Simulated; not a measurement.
**ZrH3 (sextet): PBE, r2SCAN, PBE0, B3LYP, wB97M-V over vertical spin and charge gaps, def2-TZVPP**

How well do these functionals follow the top wave-function level for ZrH3 (sextet) over vertical spin and charge gaps?

Method: def2-TZVPP, all electrons in the functionals; program: unnamed code, Gaussian basis.

The runs, in order: PBE, r2SCAN, PBE0, B3LYP, wB97M-V, at charge 0, sextet; charge 0, quartet; charge 0, octet; charge 1, quintet; charge 1, septet.

14 further runs of the same task are left out: 9 for a known fault of the program, 5 set aside as unsound or not needed. Runs told in other sessions of the task aren't counted.

### Step 1. The geometry

The geometry is a PBE0/def2-TZVP stationary point (not a proven minimum). No spin-orbit coupling is included. Elements past krypton take def2 core potentials.

4 atoms, charge 0, spin multiplicity 6.

Atoms are counted from 1 here; the program's logs count them from 0.

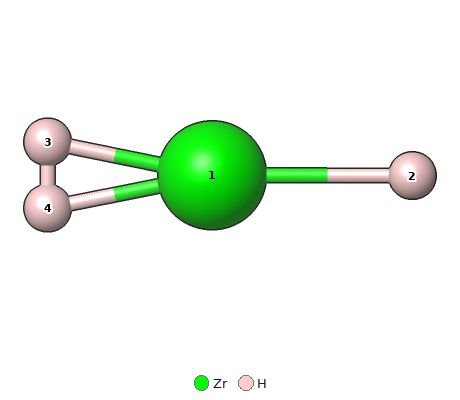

The geometry (zirconium green, hydrogen pink); atoms are numbered from 1 in the order of the file.

No dispersion term is added; wB97M-V holds VV10 nonlocal correlation. B3LYP takes the VWN-RPA correlation.

The geometry shown and the zero of energy belong to the point charge 0, sextet. The yardstick, UCCSD(T), and other wave-function levels (R restricted, U unrestricted, valence and pair active spaces) come from earlier runs.

### Step 2. PBE, charge 0, sextet

in.yaml reads:

```yaml
crystal:
  periodic: [false, false, false]
  atoms:
    - {symbol: Zr, position_ang: [0.000000, 0.000000, -0.016822]}
    - {symbol: H, position_ang: [0.000000, 0.000000, -2.463315]}
    - {symbol: H, position_ang: [0.000000, 0.405660, 1.992908]}
    - {symbol: H, position_ang: [0.000000, -0.405660, 1.992908]}
basis:
  gaussian: {orbitals: def2-TZVPP}
magnetization: {spin_polarized: true, initial_magnetization: 5}
hamiltonian: {xc: {name: PBE}}
output: {orbitals: {seedname: orbitals}}
```

The run is started by

```sh
dft run in.yaml --threads 2 --pin off --events-out ev --progress --plain --max-ram 24576MiB --backend cuda --devices 0, --max-vram 18GiB
```

What it wrote:

```text
Functional definition: PBE
  name "PBE"
  cite "Perdew, Burke & Ernzerhof, Phys. Rev. Lett. 77, 3865 (1996) doi:10.1103/PhysRevLett.77.3865"
  parent pbe
  parameter kappa = 0.804
  parameter beta = 0.06672455060314922
  exchange = pbe_x(kappa = kappa, mu = beta*pi^2/3)
  correlation = pbe_c(beta = beta)
489 factors; their error is unknown
mean field evaluation 1: about -1318.8683 eV, gradient 2.0e1 eV
mean field evaluation 2: about -1306.6882 eV, gradient 3.7e1 eV
mean field evaluation 4: about -1321.8832 eV, gradient 4.5e0 eV
mean field evaluation 8: about -1322.0315 eV, gradient 1.3e-1 eV
mean field evaluation 16: about -1322.0315 eV, gradient 1.5e-4 eV
mean field evaluation 32: about -1322.0301 eV, gradient 2.6e-6 eV
mean field evaluation 64: about -1322.0301 eV, gradient 4.6e-2 eV
mean field evaluation 96: about -1320.9020 eV, gradient 6.6e-1 eV
mean field evaluation 128: about -1319.7045 eV, gradient 4.9e0 eV
mean field evaluation 160: about -1321.4823 eV, gradient 5.9e-3 eV
mean field -1322.03154013 eV, -48.5837629946 hartree, gradient 1.5e-6 eV, S^2 8.751702; 15 other end points of the search recorded, 0 dependent functions left out
reference -1322.03160328 eV, -48.5837653155 hartree; 10, 5 occupied and 88, 93 virtual orbitals, 489 factors
Total energy: -1322.03160328 eV, -48.5837653155 hartree
```

It took 13 s on 1 × H100 (card shared with other runs) with 2 threads of AMD EPYC 7R13, shared host; peak host memory 0.77 GiB.

From the report: ⟨S²⟩ of the determinant 8.752 (pure sextet: 8.75).

### Step 3. PBE, charge 0, quartet

in.yaml, as its differences from that of step 2:

```diff
@@ -9,3 +9,3 @@
   gaussian: {orbitals: def2-TZVPP}
-magnetization: {spin_polarized: true, initial_magnetization: 5}
+magnetization: {spin_polarized: true, initial_magnetization: 3}
 hamiltonian: {xc: {name: PBE}}
```

Launched as before.

What it wrote, cut to the lines that bear on the results:

```text
Functional definition: PBE
  name "PBE"
  cite "Perdew, Burke & Ernzerhof, Phys. Rev. Lett. 77, 3865 (1996) doi:10.1103/PhysRevLett.77.3865"
  parent pbe
[...]
489 factors; their error is unknown
[...]
mean field -1323.98381385 eV, -48.6555077306 hartree, gradient 3.0e-6 eV, S^2 3.759328; 11 other end points of the search recorded, 0 dependent functions left out
reference -1323.98387196 eV, -48.6555098661 hartree; 9, 6 occupied and 89, 92 virtual orbitals, 489 factors
Total energy: -1323.98387196 eV, -48.6555098661 hartree
```

Run time: 11 s. Hardware: 1 × H100 (card shared with other runs) with 2 threads of AMD EPYC 7R13, shared host; peak host memory 0.77 GiB.

From the report: ⟨S²⟩ of the determinant 3.759 (pure quartet: 3.75).

From charge 0, sextet: -1.952 eV.

### Step 4. PBE, charge 0, octet

in.yaml, as its differences from that of step 3:

```diff
@@ -9,3 +9,3 @@
   gaussian: {orbitals: def2-TZVPP}
-magnetization: {spin_polarized: true, initial_magnetization: 3}
+magnetization: {spin_polarized: true, initial_magnetization: 7}
 hamiltonian: {xc: {name: PBE}}
```

Same command.

What it wrote, cut to the lines that bear on the results:

```text
Functional definition: PBE
  name "PBE"
  cite "Perdew, Burke & Ernzerhof, Phys. Rev. Lett. 77, 3865 (1996) doi:10.1103/PhysRevLett.77.3865"
  parent pbe
[...]
489 factors; their error is unknown
[...]
mean field -1312.06467430 eV, -48.2174874312 hartree, gradient 2.3e-6 eV, S^2 15.750662; 17 other end points of the search recorded, 0 dependent functions left out
reference -1312.06473308 eV, -48.2174895911 hartree; 11, 4 occupied and 87, 94 virtual orbitals, 489 factors
Total energy: -1312.06473308 eV, -48.2174895911 hartree
```

Run time: 13 s. Hardware: 1 × H100 (card shared with other runs) with 2 threads of AMD EPYC 7R13, shared host; peak host memory 0.78 GiB.

From the report: ⟨S²⟩ of the determinant 15.751 (pure octet: 15.75).

From charge 0, sextet: +9.967 eV.

### Step 5. PBE, charge 1, quintet

in.yaml, as its differences from that of step 4:

```diff
@@ -9,3 +9,4 @@
   gaussian: {orbitals: def2-TZVPP}
-magnetization: {spin_polarized: true, initial_magnetization: 7}
+total_charge: 1
+magnetization: {spin_polarized: true, initial_magnetization: 4}
 hamiltonian: {xc: {name: PBE}}
```

The command is unchanged.

What it wrote, cut to the lines that bear on the results:

```text
Functional definition: PBE
  name "PBE"
  cite "Perdew, Burke & Ernzerhof, Phys. Rev. Lett. 77, 3865 (1996) doi:10.1103/PhysRevLett.77.3865"
  parent pbe
[...]
489 factors; their error is unknown
[...]
mean field -1315.96704269 eV, -48.3608968244 hartree, gradient 3.1e-6 eV, S^2 6.001595; 26 other end points of the search recorded, 0 dependent functions left out
reference -1315.96709318 eV, -48.3608986798 hartree; 9, 5 occupied and 89, 93 virtual orbitals, 489 factors
Total energy: -1315.96709318 eV, -48.3608986798 hartree
```

Run time: 18 s. Hardware: 1 × H100 (card shared with other runs) with 2 threads of AMD EPYC 7R13, shared host; peak host memory 0.78 GiB.

From the report: ⟨S²⟩ of the determinant 6.002 (pure quintet: 6.00).

From charge 0, sextet: +6.065 eV.

### Step 6. PBE, charge 1, septet

in.yaml, as its differences from that of step 5:

```diff
@@ -10,3 +10,3 @@
 total_charge: 1
-magnetization: {spin_polarized: true, initial_magnetization: 4}
+magnetization: {spin_polarized: true, initial_magnetization: 6}
 hamiltonian: {xc: {name: PBE}}
```

Same command.

What it wrote:

```text
Functional definition: PBE
  name "PBE"
  cite "Perdew, Burke & Ernzerhof, Phys. Rev. Lett. 77, 3865 (1996) doi:10.1103/PhysRevLett.77.3865"
  parent pbe
  parameter kappa = 0.804
  parameter beta = 0.06672455060314922
  exchange = pbe_x(kappa = kappa, mu = beta*pi^2/3)
  correlation = pbe_c(beta = beta)
489 factors; their error is unknown
mean field evaluation 1: about -1299.8521 eV, gradient 3.1e1 eV
mean field evaluation 2: about -1279.7166 eV, gradient 5.3e1 eV
mean field evaluation 4: about -1306.7057 eV, gradient 6.7e0 eV
mean field evaluation 8: about -1306.9680 eV, gradient 1.4e-1 eV
mean field evaluation 16: about -1306.9681 eV, gradient 3.1e-5 eV
mean field evaluation 32: about -1305.0496 eV, gradient 3.7e0 eV
mean field evaluation 64: about -1306.9589 eV, gradient 6.9e-2 eV
mean field evaluation 96: about -1306.9661 eV, gradient 6.8e-1 eV
mean field -1306.96805688 eV, -48.0301901957 hartree, gradient 3.2e-6 eV, S^2 12.000658; 12 other end points of the search recorded, 0 dependent functions left out
reference -1306.96811453 eV, -48.0301923142 hartree; 10, 4 occupied and 88, 94 virtual orbitals, 489 factors
Total energy: -1306.96811453 eV, -48.0301923142 hartree
```

It took 8.5 s on 1 × H100 (card shared with other runs) with 2 threads of AMD EPYC 7R13, shared host; peak host memory 0.76 GiB.

From the report: ⟨S²⟩ of the determinant 12.001 (pure septet: 12.00).

From charge 0, sextet: +15.063 eV.

### Step 7. r2SCAN, charge 0, sextet

in.yaml, as its differences from that of step 6:

```diff
@@ -9,5 +9,4 @@
   gaussian: {orbitals: def2-TZVPP}
-total_charge: 1
-magnetization: {spin_polarized: true, initial_magnetization: 6}
-hamiltonian: {xc: {name: PBE}}
-output: {orbitals: {seedname: orbitals}}
+magnetization: {spin_polarized: true, initial_magnetization: 5}
+hamiltonian: {xc: {name: r2SCAN}}
+output: {forces: true}
```

The command is unchanged.

What it wrote, cut to the lines that bear on the results:

```text
Functional definition: r2SCAN
  name "r2SCAN"
  cite "Furness, Kaplan, Ning, Perdew & Sun, J. Phys. Chem. Lett. 11, 8208 (2020) doi:10.1021/acs.jpclett.0c02405"
  cite "Furness, Kaplan, Ning, Perdew & Sun, J. Phys. Chem. Lett. 11, 9248 (2020) doi:10.1021/acs.jpclett.0c03077"
  parent r2scan
[...]
489 factors; their error is unknown
[...]
mean field -1322.65746038 eV, -48.6067651394 hartree, gradient 1.1e-9 eV, S^2 8.753638; 17 other end points of the search recorded, 0 dependent functions left out
[...]
reference -1322.65748920 eV, -48.6067661985 hartree; 10, 5 occupied and 88, 93 virtual orbitals, 489 factors
Total energy: -1322.65748920 eV, -48.6067661985 hartree
Atom 0 at     0.000000     0.000000    -0.016822 Å, force    -0.000000    -0.000000    -0.090632 eV/Å
Atom 1 at     0.000000     0.000000    -2.463315 Å, force     0.000000     0.000000     0.035208 eV/Å
Atom 2 at     0.000000     0.405660     1.992908 Å, force     0.000000     0.028296     0.027712 eV/Å
Atom 3 at     0.000000    -0.405660     1.992908 Å, force    -0.000000    -0.028296     0.027712 eV/Å
Dipole moment:     0.000000    -0.000000    -0.303203 e Å
```

Wall time 26 s (1 × H100 (card shared with other runs) with 2 threads of AMD EPYC 7R13, shared host); peak host memory 0.81 GiB.

From the report: ⟨S²⟩ of the determinant 8.754 (pure sextet: 8.75).

### Step 8. r2SCAN, charge 0, quartet

in.yaml, as its differences from that of step 7:

```diff
@@ -9,4 +9,3 @@
   gaussian: {orbitals: def2-TZVPP}
-magnetization: {spin_polarized: true, initial_magnetization: 5}
+magnetization: {spin_polarized: true, initial_magnetization: 3}
 hamiltonian: {xc: {name: r2SCAN}}
-output: {forces: true}
```

Same command.

What it wrote, cut to the lines that bear on the results:

```text
Functional definition: r2SCAN
  name "r2SCAN"
  cite "Furness, Kaplan, Ning, Perdew & Sun, J. Phys. Chem. Lett. 11, 8208 (2020) doi:10.1021/acs.jpclett.0c02405"
  cite "Furness, Kaplan, Ning, Perdew & Sun, J. Phys. Chem. Lett. 11, 9248 (2020) doi:10.1021/acs.jpclett.0c03077"
  parent r2scan
[...]
489 factors; their error is unknown
[...]
mean field -1324.60846038 eV, -48.6784630669 hartree, gradient 5.2e-6 eV, S^2 3.767046; 19 other end points of the search recorded, 0 dependent functions left out
reference -1324.60849223 eV, -48.6784642376 hartree; 9, 6 occupied and 89, 92 virtual orbitals, 489 factors
Total energy: -1324.60849223 eV, -48.6784642376 hartree
```

Wall time 15 s (1 × H100 (card shared with other runs) with 2 threads of AMD EPYC 7R13, shared host); peak host memory 0.81 GiB.

From the report: ⟨S²⟩ of the determinant 3.767 (pure quartet: 3.75).

From charge 0, sextet: -1.951 eV.

### Step 9. r2SCAN, charge 0, octet

in.yaml, as its differences from that of step 8:

```diff
@@ -9,3 +9,3 @@
   gaussian: {orbitals: def2-TZVPP}
-magnetization: {spin_polarized: true, initial_magnetization: 3}
+magnetization: {spin_polarized: true, initial_magnetization: 7}
 hamiltonian: {xc: {name: r2SCAN}}
```

Launched as before.

What it wrote, cut to the lines that bear on the results:

```text
Functional definition: r2SCAN
  name "r2SCAN"
  cite "Furness, Kaplan, Ning, Perdew & Sun, J. Phys. Chem. Lett. 11, 8208 (2020) doi:10.1021/acs.jpclett.0c02405"
  cite "Furness, Kaplan, Ning, Perdew & Sun, J. Phys. Chem. Lett. 11, 9248 (2020) doi:10.1021/acs.jpclett.0c03077"
  parent r2scan
[...]
489 factors; their error is unknown
[...]
mean field -1312.63345497 eV, -48.2383897352 hartree, gradient 8.5e-6 eV, S^2 15.751636; 25 other end points of the search recorded, 0 dependent functions left out
reference -1312.63348367 eV, -48.2383907900 hartree; 11, 4 occupied and 87, 94 virtual orbitals, 489 factors
Total energy: -1312.63348367 eV, -48.2383907900 hartree
```

It took 33 s on 1 × H100 (card shared with other runs) with 2 threads of AMD EPYC 7R13, shared host; peak host memory 0.81 GiB.

From the report: ⟨S²⟩ of the determinant 15.752 (pure octet: 15.75).

From charge 0, sextet: +10.024 eV.

### Step 10. r2SCAN, charge 1, quintet

in.yaml, as its differences from that of step 9:

```diff
@@ -9,3 +9,4 @@
   gaussian: {orbitals: def2-TZVPP}
-magnetization: {spin_polarized: true, initial_magnetization: 7}
+total_charge: 1
+magnetization: {spin_polarized: true, initial_magnetization: 4}
 hamiltonian: {xc: {name: r2SCAN}}
```

The command is unchanged.

What it wrote, cut to the lines that bear on the results:

```text
Functional definition: r2SCAN
  name "r2SCAN"
  cite "Furness, Kaplan, Ning, Perdew & Sun, J. Phys. Chem. Lett. 11, 8208 (2020) doi:10.1021/acs.jpclett.0c02405"
  cite "Furness, Kaplan, Ning, Perdew & Sun, J. Phys. Chem. Lett. 11, 9248 (2020) doi:10.1021/acs.jpclett.0c03077"
  parent r2scan
[...]
489 factors; their error is unknown
[...]
mean field -1316.64544048 eV, -48.3858274835 hartree, gradient 6.9e-6 eV, S^2 6.003929; 26 other end points of the search recorded, 0 dependent functions left out
reference -1316.64545718 eV, -48.3858280971 hartree; 9, 5 occupied and 89, 93 virtual orbitals, 489 factors
Total energy: -1316.64545718 eV, -48.3858280971 hartree
```

Wall time 32 s (1 × H100 (card shared with other runs) with 2 threads of AMD EPYC 7R13, shared host); peak host memory 0.81 GiB.

From the report: ⟨S²⟩ of the determinant 6.004 (pure quintet: 6.00).

From charge 0, sextet: +6.012 eV.

### Step 11. r2SCAN, charge 1, septet

in.yaml, as its differences from that of step 10:

```diff
@@ -10,3 +10,3 @@
 total_charge: 1
-magnetization: {spin_polarized: true, initial_magnetization: 4}
+magnetization: {spin_polarized: true, initial_magnetization: 6}
 hamiltonian: {xc: {name: r2SCAN}}
```

The command is unchanged.

What it wrote, cut to the lines that bear on the results:

```text
Functional definition: r2SCAN
  name "r2SCAN"
  cite "Furness, Kaplan, Ning, Perdew & Sun, J. Phys. Chem. Lett. 11, 8208 (2020) doi:10.1021/acs.jpclett.0c02405"
  cite "Furness, Kaplan, Ning, Perdew & Sun, J. Phys. Chem. Lett. 11, 9248 (2020) doi:10.1021/acs.jpclett.0c03077"
  parent r2scan
[...]
489 factors; their error is unknown
[...]
mean field -1307.59583934 eV, -48.0532607754 hartree, gradient 1.5e-6 eV, S^2 12.001630; 11 other end points of the search recorded, 0 dependent functions left out
reference -1307.59586012 eV, -48.0532615392 hartree; 10, 4 occupied and 88, 94 virtual orbitals, 489 factors
Total energy: -1307.59586012 eV, -48.0532615392 hartree
```

Wall time 14 s (1 × H100 (card shared with other runs) with 2 threads of AMD EPYC 7R13, shared host); peak host memory 0.81 GiB.

From the report: ⟨S²⟩ of the determinant 12.002 (pure septet: 12.00).

From charge 0, sextet: +15.062 eV.

### Step 12. PBE0, charge 0, sextet

in.yaml, as its differences from that of step 11:

```diff
@@ -9,4 +9,4 @@
   gaussian: {orbitals: def2-TZVPP}
-total_charge: 1
-magnetization: {spin_polarized: true, initial_magnetization: 6}
-hamiltonian: {xc: {name: r2SCAN}}
+magnetization: {spin_polarized: true, initial_magnetization: 5}
+hamiltonian: {xc: {name: PBE0}}
+output: {forces: true, orbitals: {seedname: orbitals}}
```

The command is unchanged.

What it wrote, cut to the lines that bear on the results:

```text
Functional definition: PBE0
  name "PBE0"
  cite "Adamo & Barone, J. Chem. Phys. 110, 6158 (1999) doi:10.1063/1.478522"
  cite "Perdew, Burke & Ernzerhof, Phys. Rev. Lett. 77, 3865 (1996) doi:10.1103/PhysRevLett.77.3865"
  parent pbe
[...]
567 factors; their error is unknown
[...]
mean field -1321.55417763 eV, -48.5662202464 hartree, gradient 8.4e-10 eV, S^2 8.752476; 5 other end points of the search recorded, 0 dependent functions left out
[...]
reference -1321.55422539 eV, -48.5662220016 hartree; 10, 5 occupied and 88, 93 virtual orbitals, 567 factors
Total energy: -1321.55422539 eV, -48.5662220016 hartree
Atom 0 at     0.000000     0.000000    -0.016822 Å, force    -0.000000     0.000000    -0.007914 eV/Å
Atom 1 at     0.000000     0.000000    -2.463315 Å, force     0.000000    -0.000000     0.030817 eV/Å
Atom 2 at     0.000000     0.405660     1.992908 Å, force     0.000000     0.011704    -0.011451 eV/Å
Atom 3 at     0.000000    -0.405660     1.992908 Å, force     0.000000    -0.011704    -0.011451 eV/Å
Dipole moment:     0.000000    -0.000000    -0.306521 e Å
```

Run time: 26 s. Hardware: 1 × H100 (card shared with other runs) with 2 threads of AMD EPYC 7R13, shared host; peak host memory 0.79 GiB.

From the report: ⟨S²⟩ of the determinant 8.752 (pure sextet: 8.75).

### Step 13. PBE0, charge 0, quartet

in.yaml, as its differences from that of step 12:

```diff
@@ -9,4 +9,4 @@
   gaussian: {orbitals: def2-TZVPP}
-magnetization: {spin_polarized: true, initial_magnetization: 5}
+magnetization: {spin_polarized: true, initial_magnetization: 3}
 hamiltonian: {xc: {name: PBE0}}
-output: {forces: true, orbitals: {seedname: orbitals}}
+output: {orbitals: {seedname: orbitals}}
```

The command is unchanged.

What it wrote, cut to the lines that bear on the results:

```text
Functional definition: PBE0
  name "PBE0"
  cite "Adamo & Barone, J. Chem. Phys. 110, 6158 (1999) doi:10.1063/1.478522"
  cite "Perdew, Burke & Ernzerhof, Phys. Rev. Lett. 77, 3865 (1996) doi:10.1103/PhysRevLett.77.3865"
  parent pbe
[...]
567 factors; their error is unknown
[...]
mean field -1323.53734726 eV, -48.6391003858 hartree, gradient 7.1e-7 eV, S^2 3.758959; 6 other end points of the search recorded, 0 dependent functions left out
reference -1323.53739146 eV, -48.6391020104 hartree; 9, 6 occupied and 89, 92 virtual orbitals, 567 factors
Total energy: -1323.53739146 eV, -48.6391020104 hartree
```

Run time: 9 s. Hardware: 1 × H100 (card shared with other runs) with 2 threads of AMD EPYC 7R13, shared host; peak host memory 0.79 GiB.

From the report: ⟨S²⟩ of the determinant 3.759 (pure quartet: 3.75).

From charge 0, sextet: -1.983 eV.

### Step 14. PBE0, charge 0, octet

in.yaml, as its differences from that of step 13:

```diff
@@ -9,3 +9,3 @@
   gaussian: {orbitals: def2-TZVPP}
-magnetization: {spin_polarized: true, initial_magnetization: 3}
+magnetization: {spin_polarized: true, initial_magnetization: 7}
 hamiltonian: {xc: {name: PBE0}}
```

Same command.

What it wrote:

```text
Functional definition: PBE0
  name "PBE0"
  cite "Adamo & Barone, J. Chem. Phys. 110, 6158 (1999) doi:10.1063/1.478522"
  cite "Perdew, Burke & Ernzerhof, Phys. Rev. Lett. 77, 3865 (1996) doi:10.1103/PhysRevLett.77.3865"
  parent pbe
  parameter a = 0.25
  parameter kappa = 0.804
  parameter beta = 0.06672455060314922
  exchange = (1 - a)*pbe_x(kappa = kappa, mu = beta*pi^2/3) + a*exact_x
  correlation = pbe_c(beta = beta)
567 factors; their error is unknown
mean field evaluation 1: about -1306.9107 eV, gradient 2.5e1 eV
mean field evaluation 2: about -1290.6546 eV, gradient 4.3e1 eV
mean field evaluation 4: about -1311.4709 eV, gradient 1.1e0 eV
mean field evaluation 8: about -1311.4815 eV, gradient 7.9e-2 eV
mean field evaluation 16: about -1311.5067 eV, gradient 8.7e-4 eV
mean field evaluation 32: about -1311.4940 eV, gradient 3.4e-1 eV
mean field -1311.50667804 eV, -48.1969814470 hartree, gradient 8.9e-6 eV, S^2 15.751186; 3 other end points of the search recorded, 0 dependent functions left out
reference -1311.50672233 eV, -48.1969830745 hartree; 11, 4 occupied and 87, 94 virtual orbitals, 567 factors
Total energy: -1311.50672233 eV, -48.1969830745 hartree
```

It took 8.5 s on 1 × H100 (card shared with other runs) with 2 threads of AMD EPYC 7R13, shared host; peak host memory 0.8 GiB.

From the report: ⟨S²⟩ of the determinant 15.751 (pure octet: 15.75).

From charge 0, sextet: +10.048 eV.

### Step 15. PBE0, charge 1, quintet

in.yaml, as its differences from that of step 14:

```diff
@@ -9,3 +9,4 @@
   gaussian: {orbitals: def2-TZVPP}
-magnetization: {spin_polarized: true, initial_magnetization: 7}
+total_charge: 1
+magnetization: {spin_polarized: true, initial_magnetization: 4}
 hamiltonian: {xc: {name: PBE0}}
```

Same command.

What it wrote:

```text
Functional definition: PBE0
  name "PBE0"
  cite "Adamo & Barone, J. Chem. Phys. 110, 6158 (1999) doi:10.1063/1.478522"
  cite "Perdew, Burke & Ernzerhof, Phys. Rev. Lett. 77, 3865 (1996) doi:10.1103/PhysRevLett.77.3865"
  parent pbe
  parameter a = 0.25
  parameter kappa = 0.804
  parameter beta = 0.06672455060314922
  exchange = (1 - a)*pbe_x(kappa = kappa, mu = beta*pi^2/3) + a*exact_x
  correlation = pbe_c(beta = beta)
567 factors; their error is unknown
mean field evaluation 1: about -1313.4319 eV, gradient 1.7e1 eV
mean field evaluation 2: about -1314.7722 eV, gradient 1.2e1 eV
mean field evaluation 4: about -1315.5082 eV, gradient 3.5e-1 eV
mean field evaluation 8: about -1315.4985 eV, gradient 2.2e-1 eV
mean field evaluation 16: about -1315.6743 eV, gradient 4.2e-3 eV
mean field evaluation 32: about -1315.6733 eV, gradient 2.6e-2 eV
mean field -1315.67433919 eV, -48.3501401691 hartree, gradient 2.2e-6 eV, S^2 6.002615; 4 other end points of the search recorded, 0 dependent functions left out
reference -1315.67437311 eV, -48.3501414157 hartree; 9, 5 occupied and 89, 93 virtual orbitals, 567 factors
Total energy: -1315.67437311 eV, -48.3501414157 hartree
```

Wall time 15 s (1 × H100 (card shared with other runs) with 2 threads of AMD EPYC 7R13, shared host); peak host memory 0.79 GiB.

From the report: ⟨S²⟩ of the determinant 6.003 (pure quintet: 6.00).

From charge 0, sextet: +5.880 eV.

(Continued in part 2 of 2.)
